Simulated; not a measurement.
**TlCrS2: parallel and opposed starts**

Wanted: the moments of TlCrS2 and the energy of each order that was tried.

Method: PBEsol with U = 3.5 eV on Cr d; plane-wave spin-polarised DFT, collinear, PAW, self-consistent single point; PAW set soft_1.

## 1. The starting structure

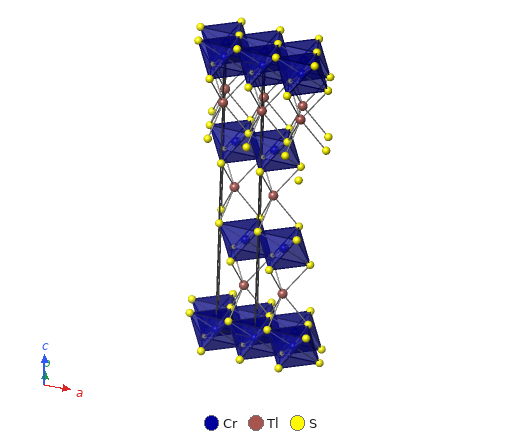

The starting structure, seen slightly off an axis (chromium blue, thallium brown, sulfur yellow). 2×1×1 cells are drawn. This picture shows the conventional cell, with its axes. Bonds to atoms that aren't drawn are left out. Some periodic images of atoms are drawn too.

## 2. Start 1: ferro +

The first start has every moment pointing the same way.

input.yaml reads:

```yaml
crystal:
  lattice:
    - [1.769, 1.0213326262, 7.3066666667]
    - [-1.769, 1.0213326262, 7.3066666667]
    - [0.0, -2.0426652524, 7.3066666667]
  atoms:
    - { symbol: Cr, position: [0.0, 0.0, 0.0], spin: 3.0 }
    - { symbol: Tl, position: [0.1667, 0.1667, 0.1667] }
    - { symbol: S, position: [0.39, 0.39, 0.39] }
    - { symbol: S, position: [0.61, 0.61, 0.61] }
magnetization:
  spin_polarized: true
kpoints:
  mp_grid: { grid: [10, 10, 10] }
hamiltonian:
  xc: pbesol
  hubbard:
    sites: [{ species: Cr, l: d, u_eff: 3.5 }]
    projectors: ortho-atomic
  pseudopotentials: { kind: paw, paw: { folder: soft_1 }, xc_functional: pbe }
scf:
  occupations: { method: fermi_dirac, width: 0.05 }
checkpoint:
  write: ground.run
  compress: false
  write_wavefunctions: false
  write_every: 100000
```

Command:

```console
$ dft run input.yaml --threads 4 --pin off --max-ram 8192MiB --backend cpu --events-out ev --progress --plain --runs-dir out
```

Numbers of over 12 decimals in the logs are rounded to 6 here.

The log of the run:

```text
basis.fft_grid_basis auto: the FFT boxes are laid along the combinations [[1, 0, -1], [0, 1, -1], [0, 0, 1]] of the cell's own vectors, 3.538, 3.538 and 7.587 Å long. The dense box has 24×24×54 points. Along the cell's own vectors, as sized, it would have 54×54×54, 5.06 times as many. Of the 6 symmetry operations that the crystal satisfies within crystal.symmetry.tolerance (time reversal apart; of a slab, those that  [...]
Engine: dft, aarch64-unknown-linux-gnu
Pseudopotentials: kind: paw
Pseudopotential: Cr, paw, valence charge 14, recommended cutoff 420 eV (normal), soft_1/Cr.paw
Pseudopotential: Tl, paw, valence charge 13, recommended cutoff 420 eV (normal), soft_1/Tl.paw
Pseudopotential: S, paw, valence charge 6, recommended cutoff 420 eV (normal), soft_1/S.paw
Functional definition: PBEsol
  exchange = pbesol_x
  correlation = pbesol_c
Crystal: 4 atoms, lattice volume = 79.207 Å³
Basis set: ecut = 420 eV, 1531 PW (Γ), FFT grids on a1−a3, a2−a3, a3
Bands: 26, of which v1, the nominal top of the filled ones, is band 20 counted from 1 (19 counted from 0)
Symmetry: 6 space group operations
Space group: R3m (ITA 160), of the structure as read, at distance tolerance 4.3e-5 Å
Magnetic group: BNS 160.65 (UNI 1295), of the structure as read, at distance tolerance 4.3e-5 Å
k-points: 116 of 1000 (time reversal used)
Non-local potential: Cr, projectors of the file, l = 0: 3, l = 1: 2, l = 2: 3, l = 3: 1
Non-local potential: Tl, projectors of the file, l = 0: 2, l = 1: 2, l = 2: 2, l = 3: 1
Non-local potential: S, projectors of the file, l = 0: 2, l = 1: 2, l = 2: 1
PAW form: soft (Blöchl's): semilocal exchange-correlation on the pseudo side does not see the compensation charge
PAW frozen core: Cr, regenerated for the run's functional, and the local potential with it (the file was generated under x = pbe(κ = 0.804, μ = 0.219515), c = pbe(β = 0.066725))
PAW frozen core: Tl, regenerated for the run's functional, and the local potential with it (the file was generated under x = pbe(κ = 0.804, μ = 0.219515), c = pbe(β = 0.066725))
PAW frozen core: S, regenerated for the run's functional, and the local potential with it (the file was generated under x = pbe(κ = 0.804, μ = 0.219515), c = pbe(β = 0.066725))
PAW one-centre angular grid: Cr, 590 points (default); XC on 64 Gauss nodes
PAW one-centre angular grid: Tl, 590 points (default); XC on 64 Gauss nodes
PAW one-centre angular grid: S, 110 points (default); XC on 64 Gauss nodes
Initial density: superposition of atomic densities (chi_scale 0.1, normalization cell, long waves kept (reshape's long-wave potential 0.34 eV rms))
Starting moments: Σ|m| = 3 μB on 1 of 4 sites
Initial wavefunctions: pseudopotential atomic-orbital guess
Functional: x = pbesol(κ = 0.804, μ = 0.123457), c = pbesol(β = 0.046)
SCF iter   1: F=—  HF=-16416.775261 eV  |F-HF|=—  |Δ(HF+E_count)|=         —  Δρ=6.22e-2 (↑6.22e-2 ↓2.72e-2)  dr2=8.29e0  dr2_m=5.02e-1  M=2.680 μB ∫|m|=3.268 μB  β_m=0.30  ethr=3.10e-3  ⟨swp⟩=6.7  Hψ=28579  notcnv=0
preconditioner: auto → Kerker (q_TF=auto, 2.424 Å⁻¹)  [metal: Δε(μ)=0.017 eV  Ē_g=10.991 eV  σ=0.050 eV  W_gap=0.09  n_scr=22 (ndim 8)  ℏωp=23.2 eV  f_vac=0.000  D(μ)=2.57/eV (n_scr^D=22)]
spin=Collinear: Kerker preconditioning applied to the charge; magnetization (m = ρ↑ − ρ↓) channel mixes plain (no charge-response kernel on spin).
SCF iter   2: F=—  HF=-16416.400604 eV  |F-HF|=—  |Δ(HF+E_count)|=   3.75e-1  Δρ=1.81e-2 (↑1.81e-2 ↓1.79e-2)  dr2=3.97e-1  dr2_m=1.45e-1  M=3.020 μB ∫|m|=3.717 μB  β_m=1.00  ethr=3.10e-3  ⟨swp⟩=2.9  Hψ=14147  notcnv=0  defer=233
SCF iter   3: F=—  HF=-16416.644673 eV  |F-HF|=—  |Δ(HF+E_count)|=   2.44e-1  Δρ=8.56e-3 (↑8.56e-3 ↓8.14e-3)  dr2=2.33e-1  dr2_m=2.81e-3  M=3.011 μB ∫|m|=3.846 μB  β_m=1.00  ethr=1.02e-3  ⟨swp⟩=2.8  Hψ=11227  notcnv=0  defer=229
SCF iter   4: F=—  HF=-16416.695736 eV  |F-HF|=—  |Δ(HF+E_count)|=   5.11e-2  Δρ=1.97e-3 (↑1.97e-3 ↓1.88e-3)  dr2=1.64e-2  dr2_m=5.62e-4  M=3.010 μB ∫|m|=3.882 μB  β_m=0.30  ethr=5.98e-4  ⟨swp⟩=2.7  Hψ=10853  notcnv=0  defer=229
Mixer restart at iter 4: flushing history
spin-set hold released at iteration 4 (site moments contracting): the magnetisation degrees of freedom join the quasi-Newton model from the next iteration; the mixer history was flushed
SCF iter   5: F=—  HF=-16416.752740 eV  |F-HF|=—  |Δ(HF+E_count)|=   5.70e-2  Δρ=1.47e-3 (↑1.41e-3 ↓1.47e-3)  dr2=1.22e-2  dr2_m=2.42e-4  M=3.009 μB ∫|m|=3.864 μB  β_m=0.65  ethr=4.20e-5  ⟨swp⟩=1.6  Hψ=7888  notcnv=0  defer=199
SCF iter   6: F=—  HF=-16416.818507 eV  |F-HF|=—  |Δ(HF+E_count)|=   6.58e-2  Δρ=1.77e-3 (↑1.77e-3 ↓8.02e-4)  dr2=4.50e-3  dr2_m=1.02e-3  M=3.007 μB ∫|m|=3.786 μB  β_m=0.82  ethr=3.14e-5  ⟨swp⟩=2.6  Hψ=9926  notcnv=0  defer=195
SCF iter   7: F=—  HF=-16416.820617 eV  |F-HF|=—  |Δ(HF+E_count)|=   2.11e-3  Δρ=1.74e-3 (↑1.74e-3 ↓1.02e-3)  dr2=5.78e-3  dr2_m=1.36e-4  M=3.009 μB ∫|m|=3.758 μB  β_m=0.64  ethr=1.15e-5  ⟨swp⟩=2.2  Hψ=12075  notcnv=0  defer=192
SCF iter   8: F=—  HF=-16416.819643 eV  |F-HF|=—  |Δ(HF+E_count)|=   9.74e-4  Δρ=4.74e-4 (↑4.74e-4 ↓2.82e-4)  dr2=3.62e-4  dr2_m=8.86e-5  M=3.008 μB ∫|m|=3.743 μB  β_m=0.76  ethr=1.15e-5  ⟨swp⟩=2.0  Hψ=11368  notcnv=0  defer=193
SCF iter   9: F=—  HF=-16416.819678 eV  |F-HF|=—  |Δ(HF+E_count)|=   3.54e-5  Δρ=7.54e-5 (↑5.91e-5 ↓7.54e-5)  dr2=2.99e-5  dr2_m=5.56e-7  M=3.008 μB ∫|m|=3.731 μB  β_m=0.88  ethr=9.27e-7  ⟨swp⟩=2.2  Hψ=7795  notcnv=0  defer=193
SCF iter  10: F=—  HF=-16416.819674 eV  |F-HF|=—  |Δ(HF+E_count)|=   4.36e-6  Δρ=2.03e-5 (↑1.83e-5 ↓2.03e-5)  dr2=3.60e-6  dr2_m=5.85e-8  M=3.008 μB ∫|m|=3.730 μB  β_m=0.94  ethr=7.67e-8  ⟨swp⟩=2.0  Hψ=7657  notcnv=0  defer=195
SCF iter  11: F=—  HF=-16416.819674 eV  |F-HF|=—  |Δ(HF+E_count)|=   3.53e-7  Δρ=9.69e-6 (↑9.69e-6 ↓5.65e-6)  dr2=2.91e-7  dr2_m=2.62e-8  M=3.008 μB ∫|m|=3.730 μB  β_m=0.97  ethr=9.24e-9  ⟨swp⟩=2.4  Hψ=8653  notcnv=0  defer=195
SCF iter  12: F=-16416.819674 eV  HF=-16416.819674 eV  |F-HF|=1.83e-8  |Δ(HF+E_count)|=   2.88e-8  Δρ=4.38e-6 (↑4.38e-6 ↓1.68e-6)  dr2=3.08e-8  dr2_m=1.79e-9  M=3.008 μB ∫|m|=3.730 μB  ethr=2.56e-10  ⟨swp⟩=3.0  Hψ=12877  notcnv=0
SCF 1 converged in 12 iterations: F = -16416.819674 eV  dr2 = 3.08e-8
  greatest PAW one-centre occupation: 1.000 electrons in one spin orbital (limit 2), on the Cr atom at site 0 (counted from 0), in its partial waves of l = 0
SCF converged after 12 iterations
Magnetization: 3.0077 μB (21.0038 up, 17.9962 down)
Absolute magnetization: 3.7304 μB (∫|ρ↑−ρ↓|, with the PAW one-centre terms)
Spin contamination: 0.1781 ħ² per cell (⟨S²⟩ above its minimum at these occupations)
Per-site moments (μB) at R_I (Å): [(2.917442, 0.986158), (-0.00554403, 1.303320), (-0.137364, 0.986158), (-0.131884, 0.986158)]
Free energy (F): -16416.819674 eV
Harris-Foulkes:  -16416.819674 eV  (|F-HF|=1.83e-8)
Internal energy: -16416.816604 eV  (E = F + TS)
E sigma→0 (E₀):  -16416.818139 eV
Entropy (-TS):   -0.003069 eV (-0.767 meV/atom)
Fermi energy:    9.818967 eV
--- Per-component energies (eV) ---
  E_band       = -239.482644
  E_kinetic    = 779.344842
  E_local      = -3028.320447  (includes V_loc(G=0)·N_el)
  E_nonlocal   = 435.582349
  E_hartree    = 1273.354605
  E_xc         = -476.214321
  E_vxc        = -436.225521  (∫ρ·V_xc dr)
  E_hubbard    = 1.960589  (on-site DFT+U / exact-exchange correction)
  E_vhub       = -4.455273  (the Hubbard potential's part of the band-sum identity)
  E_paw        = -12415.285033  (= ΣΔE_a)
  E_vpaw       = -532.111886  (= ΣTr[D̂ρ^β])
  E_aug_tail   = 0.000769  (compensation charges beyond the density's cutoff)
  E_ewald      = -2987.562188
  E_core_change = 0.322231  (= ΣΔE_core)
  E_smearing   = -0.003069  (= −TS)
  E_closure    = -0.000000  (closes the sum)
  Σ components = -16416.819674   (vs F -16416.819674, Δ=0.00e0)
Occupation matrices written to <dir>
```

The job ended after 16 s (4 threads of Arm Neoverse V2, shared host; peak memory 0.76 GiB; 59 s of CPU time).

Reading the cycles: dr2 is the Hartree energy of the density residual (eV), the measure of convergence; HF is the Harris–Foulkes estimate of the energy, which meets the free energy F at convergence.

Site moment by atom:

```
atom  site moment (μB)
 Cr1              2.92
 Tl2             -0.01
  S3             -0.14
  S4             -0.13
```

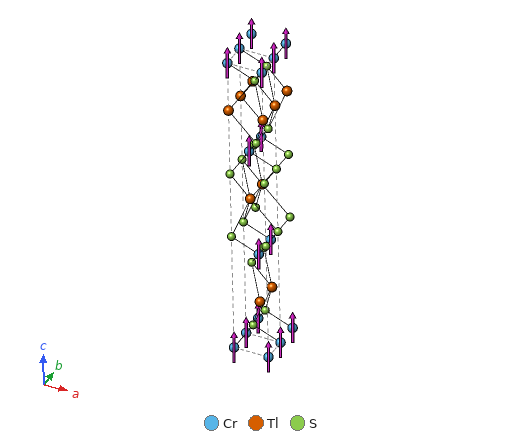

Site moment as arrows, the longest 2.92 μB. Up and down stand for the sign. Arrows give size and sign along the axis of quantisation, drawn up and down the page. Bonds to atoms that aren't drawn are left out. 1×2×1 conventional cells are drawn. Some periodic images of atoms are drawn too.

The run ends ferromagnetic, with moments up to 2.92 μB.

## 3. Run 2 (antiferro q=(0,0,1/2) +−)

Wavevectors q are in fractions of the reciprocal vectors of the first cell as typed.

Opposed moments come next; the k mesh has the same density, so that energies compare.

To compare like with like, the orbital state of the lowest run so far is carried over.

This order needs a doubled cell of 8 atoms.

input.yaml reads:

```yaml
crystal:
  lattice:
    - [1.769, 1.0213326262, 7.3066666667]
    - [-1.769, 1.0213326262, 7.3066666667]
    - [0.0, -4.0853305048, 14.6133333334]
  atoms:
    - { symbol: Cr, position: [0.0, 0.0, 0.0], spin: 3.0 }
    - { symbol: Cr, position: [0.0, 0.0, 0.5], spin: -3.0 }
    - { symbol: Tl, position: [0.1667, 0.1667, 0.08335] }
    - { symbol: Tl, position: [0.1667, 0.1667, 0.58335] }
    - { symbol: S, position: [0.39, 0.39, 0.195] }
    - { symbol: S, position: [0.39, 0.39, 0.695] }
    - { symbol: S, position: [0.61, 0.61, 0.305] }
    - { symbol: S, position: [0.61, 0.61, 0.805] }
magnetization:
  spin_polarized: true
kpoints:
  mp_grid: { grid: [10, 10, 5] }
hamiltonian:
  xc: pbesol
  hubbard:
    occupation_matrices:
      a0_more:
        matrix:
          - [0.9846, 0.0, 0.0, 0.0, 0.0]
          - [0.0, 0.6969, 0.0, 0.0, -0.2068]
          - [0.0, 0.0, 0.6969, -0.2068, 0.0]
          - [0.0, 0.0, -0.2068, 0.8352, 0.0]
          - [0.0, -0.2068, 0.0, 0.0, 0.8352]
      a0_less:
        matrix:
          - [0.0618, 0.0, 0.0, 0.0, 0.0]
          - [0.0, 0.1939, 0.0, 0.0, 0.0983]
          - [0.0, 0.0, 0.1939, 0.0983, 0.0]
          - [0.0, 0.0, 0.0983, 0.1441, 0.0]
          - [0.0, 0.0983, 0.0, 0.0, 0.1441]
    sites:
      - { site: 0, l: d, u_eff: 3.5, starting_ns: [{ spin: up, occupation_matrix: a0_more }, { spin: down, occupation_matrix: a0_less }] }
      - { site: 1, l: d, u_eff: 3.5, starting_ns: [{ spin: up, occupation_matrix: a0_less }, { spin: down, occupation_matrix: a0_more }] }
    projectors: ortho-atomic
  pseudopotentials: { kind: paw, paw: { folder: soft_1 }, xc_functional: pbe }
scf:
  occupations: { method: fermi_dirac, width: 0.05 }
  lower_state_search: "off"
checkpoint:
  write: ground.run
  compress: false
  write_wavefunctions: false
  write_every: 100000
```

The log of the run:

```text
[...]
Crystal: 8 atoms, lattice volume = 158.415 Å³
Basis set: ecut = 420 eV, 3093 PW (Γ)
Bands: 51, of which v1, the nominal top of the filled ones, is band 39 counted from 1 (38 counted from 0)
Symmetry: 2 space group operations
[...]
k-points: 141 of 500 (time reversal used)
[...]
Starting moments: Σ|m| = 6 μB on 2 of 8 sites
Starting magnetic order: antiferromagnet; a translation exchanges its spin sublattices: spin-degenerate at every k-point
[...]
SCF iter   1: F=—  HF=-32834.544960 eV  |F-HF|=—  |Δ(HF+E_count)|=         —  Δρ=4.76e-2 (↑4.76e-2 ↓4.76e-2)  dr2=1.41e1  dr2_m=1.04e0  M=0.000 μB ∫|m|=6.259 μB  β_m=0.30  ethr=3.10e-3  ⟨swp⟩=6.1  Hψ=28567  notcnv=0  defer=65
[...]
SCF iter  14: F=-32833.514210 eV  HF=-32833.514210 eV  |F-HF|=1.36e-8  |Δ(HF+E_count)|=   1.20e-8  Δρ=1.73e-6 (↑1.73e-6 ↓1.73e-6)  dr2=1.60e-8  dr2_m=1.12e-9  M=0.000 μB ∫|m|=7.110 μB  ethr=1.28e-10  ⟨swp⟩=2.6  Hψ=13542  notcnv=0
SCF 1 converged in 14 iterations: F = -32833.514210 eV  dr2 = 1.60e-8
[...]
SCF converged after 14 iterations
Magnetization: 0.0000 μB (39.0000 up, 39.0000 down)
Absolute magnetization: 7.1046 μB (∫|ρ↑−ρ↓|, with the PAW one-centre terms)
[...]
Per-site moments (μB) at R_I (Å): [(2.839475, 0.986158), (-2.839475, 0.986158), (0.015789, 1.303320), (-0.015789, 1.303320), (-0.032497, 0.986158), (0.032497, 0.986158), (0.036886, 0.986158), (-0.036886, 0.986158)]
Free energy (F): -32833.514210 eV
[...]
Internal energy: -32833.509080 eV  (E = F + TS)
E sigma→0 (E₀):  -32833.511645 eV
Entropy (-TS):   -0.005129 eV (-0.641 meV/atom)
Fermi energy:    9.884154 eV
[...]
--- Specified on-site occupations, and those of the state reported ---
  electrons in the specified blocks: 9.5732 specified, 9.5647 found
  site 0 (l=d) ↑: largest change of an orbital's occupation 0.0384; electrons 4.0488 specified, 4.0077 found; spectral distance 0.0357
  site 1 (l=d) ↓: largest change of an orbital's occupation 0.0384; electrons 4.0488 specified, 4.0077 found; spectral distance 0.0357
[...]
Occupation matrices written to <dir>
```

The job ended after 38 s (4 threads; peak memory 1.8 GiB).

Site moment by atom:

```
atom  site moment (μB)
 Cr1              2.84
 Cr2             -2.84
 Tl3              0.02
 Tl4             -0.02
  S5             -0.03
  S6              0.03
  S7              0.04
  S8             -0.04
```

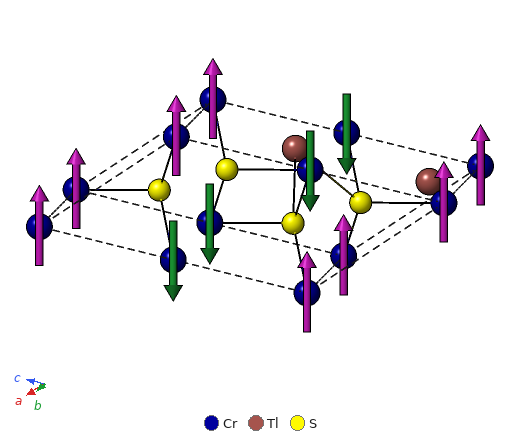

Site moment as arrows, the longest 2.84 μB. Up and down stand for the sign. Arrows give size and sign along the axis of quantisation, drawn up and down the page. The two directions have two colours. Bonds to atoms that aren't drawn are left out. Some periodic images of atoms are drawn too.

The run ends antiferromagnetic, with moments up to 2.84 μB, 15.6 meV an atom above the first run in free energy.

## 4. Ranking

Lowest of the starts tried; no proof of the ground state. Ranking, by row:

```
             typed order        final state  order kept  energy over the lowest (meV an atom)  energy (meV a magnetic atom)  largest moment (μB)  net moment (μB a cell)  atoms
                 ferro +      ferromagnetic         yes                                     0                             0                2.917                   3.008      4
antiferro q=(0,0,1/2) +-  antiferromagnetic         yes                                 15.64                         62.57                2.839                       0      8
```

## 5. What came out

```
lowest state found                : ferromagnetic (typed ferro +)
largest site moment in that state : 2.92 μB
net moment a cell in that state   : 3.01 μB
next state                        : antiferromagnetic, 62.6 meV a magnetic atom higher
```

In words: Of the runs that finished, the ferromagnetic state from the start «ferro +» lies lowest, with moments up to 2.92 μB, 63 meV a magnetic atom below the next, an antiferromagnetic state. The moments on Cr change by no more than 3 % between the orders, so they keep their size.

What this leaves open: Only free energies at a smearing of 0.05 eV are compared; with states at the Fermi level the differences shift at zero width. Only 2 distinct collinear end states were compared; further patterns, canted and longer-period orders are not in the ranking. The cell is a database entry; whether it is the phase that this substance takes at low temperature was not checked, so the results belong to this structure alone. This state has no gap, for one spin at least. Whether the real crystal is a metal was not checked: correlation or a distortion that this level or cell lacks can open a gap in such compounds, and a U can create order in a metal.

[Logs and program files are shortened in this print: banners, set-up blocks, solver, clock and traceback lines can be left out without a mark of their own.]

[Logs are printed without paths, hosts, clocks, repeated set-up lines and the standing remarks that a program may print on its own settings, such as how far it seeks lower states.]

[Hosts, paths, dates, database ids (printed as entryN), source tags and the programs' standing remarks are cut or masked in the printed files.]

[Where a cell is said to come from a database of computed structures, the database is the Materials Project.]
